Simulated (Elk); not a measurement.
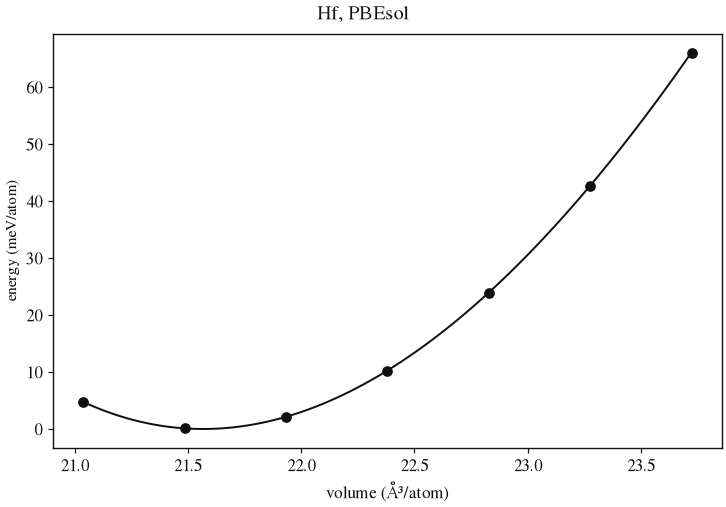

The picture above shows the energy against volume for Hf, space group P6_3/mmc (No. 194).

Cell as given: a = 3.197 Å, b = 3.197 Å, c = 5.058 Å, α = 90.00°, β = 90.00°, γ = 120.00°; 2 atoms.

Computed with Elk 11.2.3 (patched build): all-electron LAPW DFT, no spin polarisation; energies at scaled volumes of the given cell, shape and fractions fixed, counted from the fit's minimum, third-order Birch-Murnaghan fit. Level: PBEsol.

k mesh 10×10×5; occupations Fermi–Dirac; smearing width 0.05 eV; potentials APW+lo converged; program settings rgkmax 10.

Q: Give the fitted equation-of-state parameters.

A: A third-order Birch–Murnaghan fit gives V0 = 21.57 Å³/atom, B0 = 113 GPa and B′ = 3.4.

Caveats: shape and atomic fractions are frozen while scaling, which makes layered, chain and framework solids too stiff.

The computed values:

```
volume (Å³/atom)  energy (meV/atom)
           21.04               4.77
           21.49               0.12
           21.93               2.13
           22.38              10.23
           22.83              23.93
           23.28              42.70
           23.72              66.09
```

The PBEsol single point behind this (2 atoms in its input) took 11 min of wall time on 2 threads of Arm Neoverse V1. Launch command: `OMP_NUM_THREADS=2 elk`. The host was shared, so the time is rough.
